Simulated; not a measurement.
# CH6FN3: single points with varied inputs, part 2 of 2

Gaussian basis; the settings change from run to run. The steps go on from the part before.

## (9) PBE/aug-cc-pVDZ

This run has D3(BJ) dispersion.

Contents of in.yaml:

```yaml
crystal:
  periodic: [false, false, false]
  atoms:
    - {symbol: N, position_ang: [-0.266321, 1.274345, 0.385365]}
    - {symbol: C, position_ang: [0.287082, 0.007692, -0.013905]}
    - {symbol: N, position_ang: [0.235553, -0.854654, 1.097985]}
    - {symbol: N, position_ang: [-0.261342, -0.696075, -1.142674]}
    - {symbol: F, position_ang: [1.591507, 0.323581, -0.417081]}
    - {symbol: H, position_ang: [-0.192073, 1.946038, -0.367001]}
    - {symbol: H, position_ang: [-1.237774, 1.163269, 0.642732]}
    - {symbol: H, position_ang: [0.666549, -1.742295, 0.882989]}
    - {symbol: H, position_ang: [0.661818, -0.423393, 1.905586]}
    - {symbol: H, position_ang: [-0.187116, -0.134346, -1.980342]}
    - {symbol: H, position_ang: [-1.232383, -0.921162, -0.973254]}
basis:
  gaussian: {orbitals: aug-cc-pVDZ}
hamiltonian: {xc: {name: PBE}, dispersion: d3bj}
output: {forces: true}
```

Run with:

```
$ dft run in.yaml --threads 4 --pin off --events-out ev --progress --plain --max-ram 10444MiB
```

The program printed:

```text
Functional definition: PBE
  name "PBE"
  cite "Perdew, Burke & Ernzerhof, Phys. Rev. Lett. 77, 3865 (1996) doi:10.1103/PhysRevLett.77.3865"
  parent pbe
  parameter kappa = 0.804
  parameter beta = 0.06672455060314922
  exchange = pbe_x(kappa = kappa, mu = beta*pi^2/3)
  correlation = pbe_c(beta = beta)
1506 factors; their error is unknown
mean field evaluation 1: about -8295.5616 eV, gradient 9.7e1 eV
mean field evaluation 2: about -8206.3198 eV, gradient 1.9e2 eV
mean field evaluation 4: about -8313.3564 eV, gradient 2.2e1 eV
mean field evaluation 8: about -8314.1841 eV, gradient 1.6e-1 eV
mean field evaluation 16: about -8314.1143 eV, gradient 2.4e-3 eV
mean field -8314.11430621 eV, -305.5380652441 hartree, gradient 5.7e-5 eV, S^2 0.000000; 0 other end points of the search recorded, 0 dependent functions left out
the calculation of the forces begins
reference -8314.11437023 eV, -305.5380675967 hartree; 21, 21 occupied and 148, 148 virtual orbitals, 1506 factors
Total energy: -8314.30964596 eV, -305.5452438474 hartree
Atom 0 at    -0.266321     1.274345     0.385365 Å, force     0.237480     0.298379     0.491943 eV/Å
Atom 1 at     0.287082     0.007692    -0.013905 Å, force    -0.555061    -0.097759     0.121977 eV/Å
Atom 2 at     0.235553    -0.854654     1.097985 Å, force    -0.480886    -0.186260     0.239013 eV/Å
Atom 3 at    -0.261342    -0.696075    -1.142674 Å, force     0.240206    -0.549739    -0.164755 eV/Å
Atom 4 at     1.591507     0.323581    -0.417081 Å, force     1.149559     0.299703    -0.381998 eV/Å
Atom 5 at    -0.192073     1.946038    -0.367001 Å, force     0.014242     0.358433    -0.388449 eV/Å
Atom 6 at    -1.237774     1.163269     0.642732 Å, force    -0.521315    -0.031372     0.127250 eV/Å
Atom 7 at     0.666549    -1.742295     0.882989 Å, force     0.212023    -0.466204    -0.091212 eV/Å
Atom 8 at     0.661818    -0.423393     1.905586 Å, force     0.210307     0.204914     0.428884 eV/Å
Atom 9 at    -0.187116    -0.134346    -1.980342 Å, force     0.014441     0.287226    -0.443619 eV/Å
Atom 10 at    -1.232383    -0.921162    -0.973254 Å, force    -0.520995    -0.117323     0.060965 eV/Å
Dipole moment:    -0.421534     0.053638    -0.070244 e Å
```

It took 1.9 s on 4 threads, shared host.

Largest force 1.248 eV/Å, dipole 2.07 D.

## (10) B97M-V/aug-cc-pVDZ

Options: charge -1, multiplicity 2, atoms shaken by 0.08 Å, a point charge of 2.00 e beside it.

Contents of in.yaml:

```yaml
crystal:
  periodic: [false, false, false]
  atoms:
    - {symbol: N, position_ang: [-0.208859, 1.493900, 0.449007]}
    - {symbol: C, position_ang: [0.328418, -0.000147, 0.025886]}
    - {symbol: N, position_ang: [0.316094, -0.878186, 1.113958]}
    - {symbol: N, position_ang: [-0.205815, -0.561084, -1.252654]}
    - {symbol: F, position_ang: [1.620571, 0.438083, -0.405260]}
    - {symbol: H, position_ang: [-0.267618, 1.931017, -0.300474]}
    - {symbol: H, position_ang: [-1.285115, 1.271666, 0.529694]}
    - {symbol: H, position_ang: [0.699868, -1.675715, 0.935465]}
    - {symbol: H, position_ang: [0.611071, -0.313143, 1.959384]}
    - {symbol: H, position_ang: [-0.192532, -0.077689, -2.070171]}
    - {symbol: H, position_ang: [-1.223389, -0.973373, -1.010835]}
basis:
  gaussian: {orbitals: aug-cc-pVDZ, point_charges: [{charge: 2.00, position_ang: [5.527, -0.980, 0.632]}]}
total_charge: -1
magnetization: {spin_polarized: true, initial_magnetization: 1}
hamiltonian: {xc: {name: B97M-V}}
output: {forces: true}
```

Launched as before.

The program printed:

```text
Functional definition: B97M-V
  name "B97M-V"
  cite "Mardirossian & Head-Gordon, J. Chem. Phys. 142, 074111 (2015) doi:10.1063/1.4907719"
  cite "Becke, J. Chem. Phys. 107, 8554 (1997) doi:10.1063/1.475007"
  cite "Vydrov & Van Voorhis, J. Chem. Phys. 133, 244103 (2010) doi:10.1063/1.3521275"
  # Of w^i u^j: cxij and so on, Table III.
  parameter cx00 = 1.000
  parameter cx01 = 1.308
  parameter cx02 = 1.901
  parameter cx10 = 0.416
  parameter cx11 = 3.070
  parameter css00 = 1.000
  parameter css02 = -1.855
  parameter css10 = -5.668
  parameter css32 = -20.497
  parameter css42 = -20.364
  parameter cos00 = 1.000
  parameter cos01 = 1.573
  parameter cos03 = -6.298
  parameter cos10 = 2.535
  parameter cos32 = -6.427
  parameter b = 6.0
  parameter c = 0.01
  gx(w, u) = cx00 + cx01*u + cx02*u^2 + (cx10 + cx11*u)*w
  gss(w, u) = css00 + css02*u^2 + css10*w + (css32*w^3 + css42*w^4)*u^2
  gos(w, u) = cos00 + cos01*u + cos03*u^3 + cos10*w + cos32*w^3*u^2
  exchange = spin_sum(e_x_unif_s*gx(b97_w, b97_u_x))
  correlation = spin_sum(e_c_pw_mod_same_spin*gss(b97_w, b97_u_same))
      + integral(e_c_pw_mod_opposite_spin*gos(b97_w_opposite, b97_u_opposite)) + vv10(b, c)
1506 factors; their error is unknown
mean field evaluation 1: about -8318.7356 eV, gradient 4.8e1 eV
mean field evaluation 2: about -8278.3235 eV, gradient 8.9e1 eV
mean field evaluation 4: about -8327.5903 eV, gradient 6.8e0 eV
mean field evaluation 8: about -8327.7946 eV, gradient 1.2e-1 eV
mean field evaluation 16: about -8327.7138 eV, gradient 7.7e-2 eV
a density is far from that of the atoms, so the factors are made again for it
1707 factors; integrals over basis functions are off by at most 7.0e-4 eV
mean field evaluation 32: about -8327.7876 eV, gradient 2.6e-1 eV
mean field -8327.71510158 eV, -306.0378852551 hartree, gradient 6.9e-5 eV, S^2 0.753364; 0 other end points of the search recorded, 0 dependent functions left out
the calculation of the forces begins
reference -8327.71520389 eV, -306.0378890149 hartree; 22, 21 occupied and 147, 148 virtual orbitals, 1707 factors
Total energy: -8327.71520389 eV, -306.0378890149 hartree
Atom 0 at    -0.208859     1.493900     0.449007 Å, force    -2.177729    -9.879792     9.123945 eV/Å
Atom 1 at     0.328418    -0.000147     0.025886 Å, force     2.953890     3.247893    -2.444016 eV/Å
Atom 2 at     0.316094    -0.878186     1.113958 Å, force    -4.247352     8.450549     1.134464 eV/Å
Atom 3 at    -0.205815    -0.561084    -1.252654 Å, force    -2.685875    -4.319124     7.322191 eV/Å
Atom 4 at     1.620571     0.438083    -0.405260 Å, force     0.702822    -0.355522     0.210540 eV/Å
Atom 5 at    -0.267618     1.931017    -0.300474 Å, force     0.218720     5.352885    -9.516172 eV/Å
Atom 6 at    -1.285115     1.271666     0.529694 Å, force     2.305900     0.411053     0.415555 eV/Å
Atom 7 at     0.699868    -1.675715     0.935465 Å, force     3.640834    -5.817730    -0.858540 eV/Å
Atom 8 at     0.611071    -0.313143     1.959384 Å, force    -0.379606    -1.599128    -1.341499 eV/Å
Atom 9 at    -0.192532    -0.077689    -2.070171 Å, force     0.055342     2.391027    -2.275420 eV/Å
Atom 10 at    -1.223389    -0.973373    -1.010835 Å, force     3.057971     1.524486    -1.208193 eV/Å
Dipole moment:    -3.500105     0.732786    -0.497537 e Å
```

It took 44 s on 4 threads, shared host; peak memory 0.69 GiB.

Largest force 13.623 eV/Å, ⟨S²⟩ 0.753.

## (11) The runs in one table

```csv
level,charge,multiplicity,geometry,functions,energy (eV),time
B3LYP5/aug-cc-pVTZ,0,1,relaxed,368,-8321.334,4.7 s
rPW86-PBE/pcseg-2,0,1,relaxed,234,-8341.738,3.6 s
revPBE/ANO-RCC-VTZP,-1,2,shaken,234,-8315.637,2.5 min
RPA/aug-pcseg-2,0,1,relaxed,368,-8313.369,14 s
revPBE/6-31G*,0,3,relaxed,87,-8312.731,5.5 s
wB97/def2-TZVPD,0,1,relaxed,242,-8324.405,25 s
r2SCAN50/pcseg-2,0,1,shaken,234,-8316.541,4.8 s
PBE/aug-cc-pVDZ,0,1,relaxed,169,-8314.310,1.9 s
B97M-V/aug-cc-pVDZ,-1,2,"shaken, point charge",169,-8327.715,44 s
```

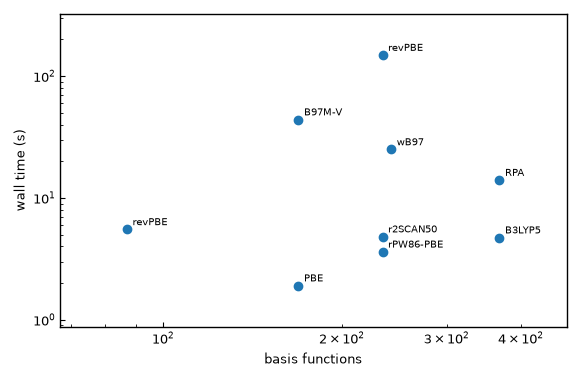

Wall time against the number of basis functions (shared host).

## (12) Summary of results

This closing draws on all 2 parts.

```
                                         quantity                         value
                                             runs                             9
                                         quickest        PBE/aug-cc-pVDZ, 1.9 s
                                          slowest  revPBE/ANO-RCC-VTZP, 2.5 min
spread of total energies, same state and geometry                       28.4 eV
                  dipole, same state and geometry                2.07 to 2.12 D
```

In words: Run time spans a factor of 78, from PBE/aug-cc-pVDZ to revPBE/ANO-RCC-VTZP. The jobs differ in tasks and options as well as level. The totals spread over 28 eV; they can't be compared across methods or bases. At the PBE0-D4/def2-TZVP geometry and in the same state, runs without warnings or point charges leave forces up to 1.31 eV/Å (rPW86-PBE/pcseg-2), against 14.2 eV/Å where the atoms were moved.
